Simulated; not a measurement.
Nb₁₁SnO₃₀ (charge −1): single-point calculation (part 1 of 2)

System: Nb₁₁SnO₃₀ (defect cell, 42 atoms in the cell, total charge −1).
Method: DFT PBE, scalar-relativistic, plane waves, PAW, spin-polarised.

The structure derives from a Materials Project entry.

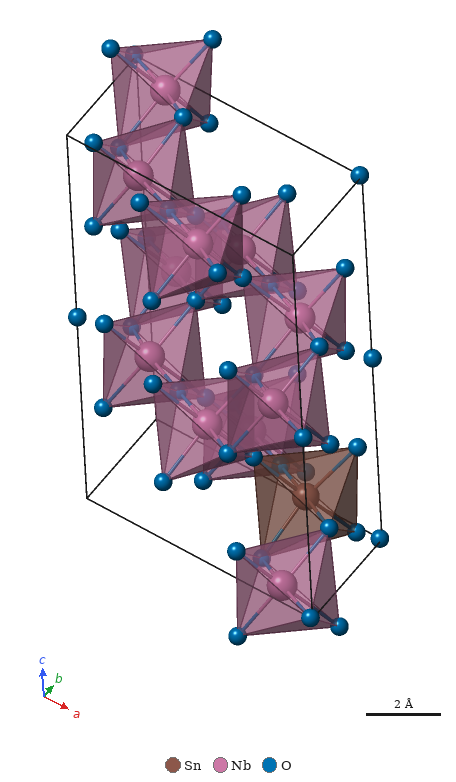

The structure (polyhedral view of the cell of the calculation, seen slightly off an axis; polyhedra are completed across the faces of the cell). An atom can appear more than once, as a periodic image.

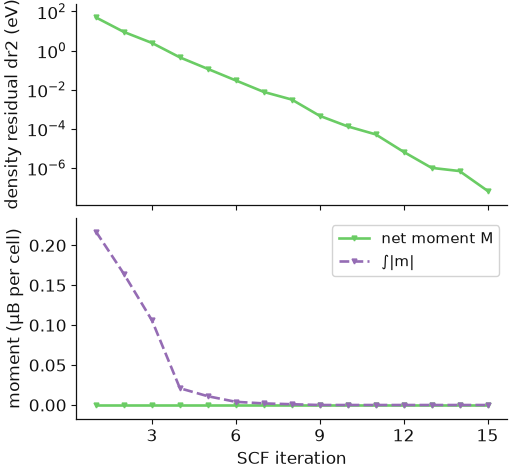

Convergence of the self-consistent field: density residual dr2 and magnetic moment against the SCF iteration. The residual falls at every step. The net moment stays at 0.0 μB per cell, and ∫|m| falls to zero.

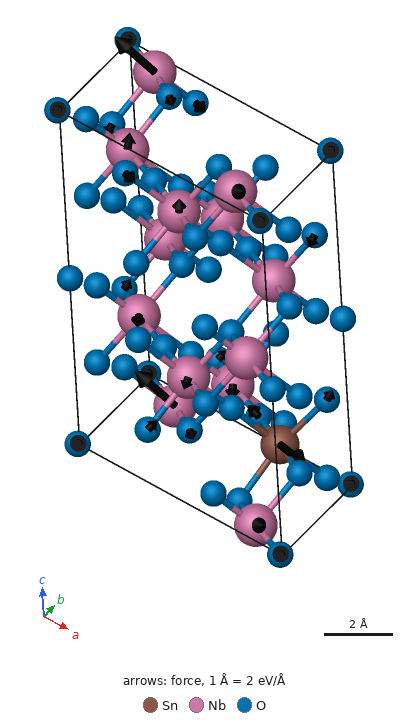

Forces on the atoms as black arrows (ball-and-stick view of the cell of the calculation, seen slightly off an axis); the smallest are left out. The largest act on Nb6 (3.44 eV/Å); Sn1 (2.51 eV/Å); O25 (1.25 eV/Å); Nb7 (1.10 eV/Å), among others. Atoms are counted from 1 in the order of the input and aren't labelled in the picture. The geometry is not a stationary point of this energy.

The input that produced these results follows, with the program's output.

Input file
```yaml
crystal:
  lattice:
    - [-6.444901, -1.929412, -4.018187]
    - [6.562584, -1.929412, -4.018187]
    - [-0.117684, -7.717648, 8.036373]
  atoms:
    - { symbol: Sn, position: [0.8226309509, 0.5259384375, 0.1627292588], spin: 0.2 }
    - { symbol: Nb, position: [0.1695080402, 0.8776264154, 0.4892126853] }
    - { symbol: Nb, position: [0.4983139208, 0.2064405177, 0.3240453909] }
    - { symbol: Nb, position: [0.5002467281, 0.2090851242, 0.8208701149] }
    - { symbol: Nb, position: [0.8353062437, 0.5429750415, 0.6551399148] }
    - { symbol: Nb, position: [0.1671098245, 0.8721261137, 0.9888396782] }
    - { symbol: Nb, position: [0.8281526906, 0.1221799223, 0.0082934127] }
    - { symbol: Nb, position: [0.1678844953, 0.4602295961, 0.3455262145] }
    - { symbol: Nb, position: [0.4990797753, 0.7921154052, 0.1781702487] }
    - { symbol: Nb, position: [0.4982710555, 0.7896046368, 0.6776437587] }
    - { symbol: Nb, position: [0.8321934067, 0.1239935502, 0.5101061549] }
    - { symbol: Nb, position: [0.1628111215, 0.4554117192, 0.8428312451] }
    - { symbol: O, position: [0.9850224553, 0.7020837018, 0.0799398714], spin: 0.55 }
    - { symbol: O, position: [0.3217462459, 0.0262206279, 0.4157167115] }
    - { symbol: O, position: [0.6497767719, 0.3603788601, 0.2502866975] }
    - { symbol: O, position: [0.6482802695, 0.3531570576, 0.7452226873] }
    - { symbol: O, position: [0.9851157735, 0.6906229236, 0.5823260945] }
    - { symbol: O, position: [0.3087089613, 0.0210494727, 0.912138079] }
    - { symbol: O, position: [0.6761719074, 0.979681344, 0.0825572477] }
    - { symbol: O, position: [0.0184079297, 0.3120144579, 0.4182406087] }
    - { symbol: O, position: [0.3506368872, 0.6447222395, 0.2528400797] }
    - { symbol: O, position: [0.3507443989, 0.6459253431, 0.7535882501] }
    - { symbol: O, position: [0.6841113556, 0.9781521083, 0.5842867938] }
    - { symbol: O, position: [0.0172259182, 0.3060154113, 0.9175383839] }
    - { symbol: O, position: [-0.0068432477, -0.008113821, 0.0020221344], spin: 0.12 }
    - { symbol: O, position: [0.3337471178, 0.3321617407, 0.332918561] }
    - { symbol: O, position: [0.6643677398, 0.6771322051, 0.1631249099], spin: 0.06 }
    - { symbol: O, position: [0.6671109465, 0.6664930757, 0.6664764866] }
    - { symbol: O, position: [0.0020357044, 0.0011013959, 0.4994604871] }
    - { symbol: O, position: [0.3330782686, 0.3347983443, 0.8315572289] }
    - { symbol: O, position: [0.30552579, 0.6823016659, 0.0012443735] }
    - { symbol: O, position: [0.6484870527, 0.0193529926, 0.3343205895] }
    - { symbol: O, position: [0.9803412511, 0.3498484126, 0.1665530136] }
    - { symbol: O, position: [0.9814154236, 0.3492341417, 0.6666078972] }
    - { symbol: O, position: [0.3176267502, 0.6824929919, 0.5013698788] }
    - { symbol: O, position: [0.6483102669, 0.0153919486, 0.8322944992] }
    - { symbol: O, position: [0.3561179525, 0.9890976212, 0.1658578444] }
    - { symbol: O, position: [0.6879303789, 0.3172535772, 0.4984007891] }
    - { symbol: O, position: [0.0282539946, 0.6528406086, 0.339083211], spin: 0.2 }
    - { symbol: O, position: [0.018723073, 0.646968473, 0.8304547156] }
    - { symbol: O, position: [0.3530747912, 0.9803487918, 0.6654917309] }
    - { symbol: O, position: [0.6804833827, 0.3069986224, 0.9936530403], spin: 0.2 }
magnetization:
  spin_polarized: true
total_charge: -1
basis:
  ecutwfc: 420
  fft_grid_basis: typed
kpoints:
  mp_grid: { grid: [2, 2, 1] }
hamiltonian:
  xc: pbe
  pseudopotentials: { kind: paw }
scf:
  occupations: { method: gaussian, width: 0.05 }
output:
  forces: true
  stress: false
  eigenvalues: true
  bader: true
  write_density: true
  volumetric_format: npy
  populations: true
```

Run as:
```bash
dft run input.yaml --threads 4 --pin off --max-ram 10240MiB --backend cpu --events-out ev --progress --plain --runs-dir out
```

Output
```
Engine: dft, aarch64-unknown-linux-gnu
Pseudopotentials: kind: paw
Pseudopotential: Sn, paw, valence charge 14, recommended cutoff 420 eV (normal), Sn.paw
Pseudopotential: Nb, paw, valence charge 13, recommended cutoff 420 eV (normal), Nb.paw
Pseudopotential: O, paw, valence charge 6, recommended cutoff 420 eV (normal), O.paw
Functional definition: PBE
  parameter kappa = 0.804
  parameter beta = 0.06672455060314922
  exchange = pbe_x(kappa = kappa, mu = beta*pi^2/3)
  correlation = pbe_c(beta = beta)
Crystal: 42 atoms, lattice volume = 605.062 Å³
Basis set: ecut = 420 eV, 11793 PW (Γ), exchange–correlation on 108×108×150 points (8 copies of the dense FFT grid, shifted against one another)
Bands: 212, of which v1, the nominal top of the filled ones, is band 169 counted from 1 (168 counted from 0)
Symmetry: 1 space group operations
Space group: P1 (ITA 1), of the structure as read, at distance tolerance 8.5e-5 Å
Magnetic group: BNS 1.1 (UNI 1), of the structure as read, at distance tolerance 8.5e-5 Å
k-points: 4
Non-local potential: Sn, projectors of the file, l = 0: 2, l = 1: 2, l = 2: 2, l = 3: 2
Non-local potential: Nb, projectors of the file, l = 0: 3, l = 1: 2, l = 2: 2, l = 3: 1
Non-local potential: O, projectors of the file, l = 0: 2, l = 1: 2, l = 2: 1
PAW form: soft (Blöchl's): semilocal exchange-correlation on the pseudo side does not see the compensation charge
PAW one-centre angular grid: Sn, 590 points (default); XC on 64 Gauss nodes
PAW one-centre angular grid: Nb, 590 points (default); XC on 64 Gauss nodes
PAW one-centre angular grid: O, 110 points (default); XC on 64 Gauss nodes
Initial density: superposition of atomic densities (chi_scale 0.1, normalization cell, long waves kept (reshape's long-wave potential 0.14 eV rms))
Starting moments: Σ|m| = 1.33 μB on 6 of 42 sites
Initial wavefunctions: pseudopotential atomic-orbital guess
Functional: x = pbe(κ = 0.804, μ = 0.2195149727645171), c = pbe(β = 0.06672455060314922)
SCF iter   1: F=—  HF=-73144.511219 eV  |F-HF|=—  |Δ(HF+E_count)|=         —  Δρ=4.44e-2 (↑4.43e-2 ↓4.44e-2)  dr2=4.94e1  dr2_m=2.62e-1  M=0.000 μB ∫|m|=0.217 μB  β_m=0.30  ethr=3.10e-3  ⟨swp⟩=6.0  Hψ=5809  notcnv=0  defer=78
Mixer restart at iter 1: flushing history
preconditioner: auto → Resta (q_TF=auto, 2.476 Å⁻¹)  ε∞=4.9  [insulator: Δε(μ)=0.645 eV  Ē_g=12.128 eV  σ=0.050 eV  W_gap=1.00  n_scr=152 (ndim 8)  ℏωp=23.9 eV  f_vac=0.097  D(μ)=0.00/eV (n_scr^D=0)  ε∞_Penn≈4.9]
spin=Collinear: Resta preconditioning applied to the charge; magnetization (m = ρ↑ − ρ↓) channel mixes plain (no charge-response kernel on spin).
SCF iter   2: F=—  HF=-73140.082774 eV  |F-HF|=—  |Δ(HF+E_count)|=    4.43e0  Δρ=2.34e-2 (↑2.22e-2 ↓2.34e-2)  dr2=8.93e0  dr2_m=1.45e-1  M=0.000 μB ∫|m|=0.164 μB  β_m=0.38  ethr=3.10e-3  ⟨swp⟩=2.0  Hψ=2956  notcnv=0  defer=286
SCF iter   3: F=—  HF=-73144.777450 eV  |F-HF|=—  |Δ(HF+E_count)|=    4.69e0  Δρ=1.39e-2 (↑1.29e-2 ↓1.39e-2)  dr2=2.46e0  dr2_m=4.60e-2  M=0.000 μB ∫|m|=0.106 μB  β_m=0.66  ethr=2.64e-3  ⟨swp⟩=2.0  Hψ=2126  notcnv=0  defer=286
SCF iter   4: F=—  HF=-73147.320384 eV  |F-HF|=—  |Δ(HF+E_count)|=    2.54e0  Δρ=4.83e-3 (↑4.83e-3 ↓4.64e-3)  dr2=4.48e-1  dr2_m=2.96e-4  M=0.000 μB ∫|m|=0.021 μB  β_m=0.63  ethr=7.29e-4  ⟨swp⟩=2.0  Hψ=2735  notcnv=0  defer=289
SCF iter   5: F=—  HF=-73147.317612 eV  |F-HF|=—  |Δ(HF+E_count)|=   2.77e-3  Δρ=2.06e-3 (↑2.06e-3 ↓2.01e-3)  dr2=1.15e-1  dr2_m=4.98e-5  M=0.000 μB ∫|m|=0.011 μB  β_m=0.68  ethr=1.33e-4  ⟨swp⟩=2.0  Hψ=2726  notcnv=0  defer=292
SCF iter   6: F=—  HF=-73147.358163 eV  |F-HF|=—  |Δ(HF+E_count)|=   4.06e-2  Δρ=9.06e-4 (↑8.94e-4 ↓9.06e-4)  dr2=2.96e-2  dr2_m=1.26e-5  M=0.000 μB ∫|m|=0.004 μB  β_m=0.64  ethr=3.39e-5  ⟨swp⟩=2.0  Hψ=2514  notcnv=0  defer=292
SCF iter   7: F=—  HF=-73147.362341 eV  |F-HF|=—  |Δ(HF+E_count)|=   4.18e-3  Δρ=4.25e-4 (↑4.25e-4 ↓4.24e-4)  dr2=7.66e-3  dr2_m=1.21e-6  M=0.000 μB ∫|m|=0.002 μB  β_m=0.72  ethr=8.77e-6  ⟨swp⟩=2.0  Hψ=2376  notcnv=0  defer=292
SCF iter   8: F=—  HF=-73147.366284 eV  |F-HF|=—  |Δ(HF+E_count)|=   3.94e-3  Δρ=3.14e-4 (↑3.14e-4 ↓3.14e-4)  dr2=3.12e-3  dr2_m=6.50e-8  M=0.000 μB ∫|m|=0.001 μB  β_m=0.68  ethr=2.27e-6  ⟨swp⟩=2.0  Hψ=2407  notcnv=0  defer=292
SCF iter   9: F=—  HF=-73147.368070 eV  |F-HF|=—  |Δ(HF+E_count)|=   1.79e-3  Δρ=1.20e-4 (↑1.19e-4 ↓1.20e-4)  dr2=4.58e-4  dr2_m=3.81e-8  M=0.000 μB ∫|m|=0.000 μB  β_m=0.69  ethr=9.23e-7  ⟨swp⟩=2.0  Hψ=2484  notcnv=0  defer=292
SCF iter  10: F=—  HF=-73147.368310 eV  |F-HF|=—  |Δ(HF+E_count)|=   2.39e-4  Δρ=6.85e-5 (↑6.85e-5 ↓6.77e-5)  dr2=1.32e-4  dr2_m=4.50e-8  M=0.000 μB ∫|m|=0.000 μB  β_m=0.69  ethr=1.36e-7  ⟨swp⟩=2.0  Hψ=2512  notcnv=0  defer=292
SCF iter  11: F=—  HF=-73147.368394 eV  |F-HF|=—  |Δ(HF+E_count)|=   8.43e-5  Δρ=4.54e-5 (↑4.54e-5 ↓4.53e-5)  dr2=5.16e-5  dr2_m=4.48e-8  M=0.000 μB ∫|m|=0.000 μB  β_m=0.62  ethr=3.90e-8  ⟨swp⟩=2.0  Hψ=2534  notcnv=0  defer=292
SCF iter  12: F=—  HF=-73147.367728 eV  |F-HF|=—  |Δ(HF+E_count)|=   6.66e-4  Δρ=1.74e-5 (↑1.72e-5 ↓1.74e-5)  dr2=6.58e-6  dr2_m=1.37e-8  M=0.000 μB ∫|m|=0.000 μB  β_m=0.65  ethr=1.53e-8  ⟨swp⟩=2.0  Hψ=2491  notcnv=0  defer=292
SCF iter  13: F=—  HF=-73147.367735 eV  |F-HF|=—  |Δ(HF+E_count)|=   6.11e-6  Δρ=6.17e-6 (↑6.10e-6 ↓6.17e-6)  dr2=9.99e-7  dr2_m=4.06e-9  M=0.000 μB ∫|m|=0.000 μB  β_m=0.73  ethr=1.95e-9  ⟨swp⟩=2.0  Hψ=2492  notcnv=0  defer=292
SCF iter  14: F=—  HF=-73147.367736 eV  |F-HF|=—  |Δ(HF+E_count)|=   1.61e-6  Δρ=5.13e-6 (↑5.06e-6 ↓5.13e-6)  dr2=6.85e-7  dr2_m=2.49e-10  M=0.000 μB ∫|m|=0.000 μB  β_m=0.60  ethr=2.96e-10  ⟨swp⟩=2.0  Hψ=2557  notcnv=0  defer=292
SCF iter  15: F=-73147.367736 eV  HF=-73147.367736 eV  |F-HF|=7.57e-10  |Δ(HF+E_count)|=   8.60e-8  Δρ=1.47e-6 (↑1.46e-6 ↓1.47e-6)  dr2=6.70e-8  dr2_m=3.61e-12  M=0.000 μB ∫|m|=0.000 μB  ethr=2.96e-11  ⟨swp⟩=10.2  Hψ=8360  notcnv=0
SCF 1 converged in 15 iterations: F = -73147.367736 eV  dr2 = 6.70e-8
  greatest PAW one-centre occupation: 0.999 electrons in one spin orbital (limit 2), on the Nb atom at site 2 (counted from 0), in its partial waves of l = 0
WARN: the starting moments were not kept: the SCF closed with an absolute magnetisation of 4.2e-6 μB, where they sum to 1.33 μB in size (6 sites). That is at most 0.1 of that sum. Measured as dr2_m measures the in/out step, that magnetisation stands 8.7e-13 eV from none, at or under the dr2_threshold of 1.0e-7 eV: it is no larger than a step whose dr2_m would equal this threshold. The system may hold no moment; this SCF shows only that its start led to no more than that. To try another start: raise the starting moments (crystal.atoms[].spin, magnetization.per_species, magnetization.initial_magnetization, or on a non-collinear deck that types none of these the spinor_matrix: blocks that start its atoms; where the total moment is fixed, keep their sum and leave initial_magnetization as it is; typed ones take the place of any that the run laid by itself, positive ones on a crystal's lanthanoids without a Hubbard term where scf.initial_density.shell_occupations: [] is typed) or, if the notice of its spin-set hold's release reads "site moments contracting" or "site moments show no strong build", lengthen the hold (scf.mixing.spin_hold: { on: { confirm: 4 } }). Each may lead to a state that holds a moment. A second SCF, from the converged charge density, with the starting moments and any scf.initial_density.shell_occupations laid on it anew, would have followed, and was not run: the deck does not ask for one (magnetization.retry_lost_moments is false, the default). To let it run, set magnetization.retry_lost_moments: true and run the deck again, where that key's refused combinations let it; where memory then withholds it, that run's warning says so.
SCF converged after 15 iterations
Magnetization: 0.0000 μB (169.0000 up, 169.0000 down)
Absolute magnetization: 0.0000 μB (∫|ρ↑−ρ↓|, with the PAW one-centre terms)
Spin contamination: 0.0000 ħ² per cell (⟨S²⟩ above its minimum at these occupations)
Per-site moments (μB) at R_I (Å): [(2.992548345867496e-8, 0.8301322034443134), (1.9568148403115795e-8, 0.7422906309645702), (-4.473110163423782e-9, 0.750965900293902), (3.334696640674308e-8, 0.7349843429325906), (1.2083256041328998e-8, 0.7344476973692355), (1.4161444558640516e-7, 0.7365505156219186), (6.329105478756483e-8, 0.7344347818560173), (8.044413496987731e-9, 0.7345302610708597), (2.603606349574603e-8, 0.737926388624727), (1.3415687460879072e-8, 0.7344990515526573), (7.550709906209064e-9, 0.7331065284645965), (3.266415863604021e-8, 0.7368929025313077), (-4.786824626358493e-7, 0.8370365508896249), (-2.584089709767871e-8, 0.7422906309645702), (3.407445393776925e-8, 0.750965900293902), (-3.270286549599844e-8, 0.7349843429325906), (-1.1411823488429081e-8, 0.7344476973692355), (-1.720911234431516e-7, 0.7365505156219186), (-8.495689690934377e-8, 0.7344347818560173), (-9.285628115524094e-9, 0.7345302610708597), (-2.8679851701912237e-8, 0.737926388624727), (-1.5375088940042395e-8, 0.7344990515526573), (-1.4330179498487169e-8, 0.7331065284645965), (-7.274107027698949e-8, 0.7368929025313077), (-1.6393564107754114e-7, 0.794980822918054), (-1.8424676247451686e-8, 0.7830523691147623), (-4.747829986988044e-8, 0.7617456228579464), (-2.044310705719396e-8, 0.7889103405449565), (-3.1089034677424267e-8, 0.7862902395372557), (-4.567349890849922e-8, 0.7877716800677953), (-5.584602570739769e-8, 0.8347405600133425), (-3.57086269923309e-8, 0.824209744465016), (-9.28696947931461e-9, 0.8381660345149033), (-3.2372870095425845e-8, 0.8227043759771607), (-3.700695237381003e-8, 0.8218745770638596), (-5.554486927241029e-8, 0.8199906158075542), (-8.616867105423668e-8, 0.8184644033063465), (-3.371117690009292e-8, 0.8260182455686514), (5.3203109764546253e-8, 0.809071671360138), (-8.069312638864574e-8, 0.8223102142262688), (-6.407217663204547e-8, 0.8260711370007289), (-1.1234491303943125e-8, 0.8106171299392384)]
Free energy (F): -73147.367736 eV
Harris-Foulkes:  -73147.367736 eV  (|F-HF|=7.57e-10)
Internal energy: -73147.367736 eV  (E = F + TS)
E sigma→0 (E₀):  -73147.367736 eV
Fermi energy:    7.788480 eV
--- Per-component energies (eV) ---
  E_band       = -2893.447010
  E_kinetic    = 9768.047731
  E_local      = -28555.081754  (includes V_loc(G=0)·N_el)
  E_nonlocal   = 2675.089271
  E_hartree    = 10540.073964
  E_xc         = -4522.556443
  E_vxc        = -5255.187349  (∫ρ·V_xc dr)
  E_paw        = -42680.574954  (= ΣΔE_a)
  E_vpaw       = -2606.540785  (= ΣTr[D̂ρ^β])
  E_aug_tail   = 0.073421  (compensation charges beyond the density's cutoff)
  E_ewald      = -20372.438972
  E_smearing   = -0.000000  (= −TS)
  E_closure    = -0.000000  (closes the sum)
  E_deformation_potential = -14.179237  (in the stress; not in F)
  Σ components = -73147.367736   (vs F -73147.367736, Δ=0.00e0)
```

Run time: the run behind this (42 atoms in its input) needed 2.1 min (wall time) on 4 threads of Arm Neoverse V2, with a peak memory of 2.7 GiB. The host was shared with other jobs. The program was a development build.
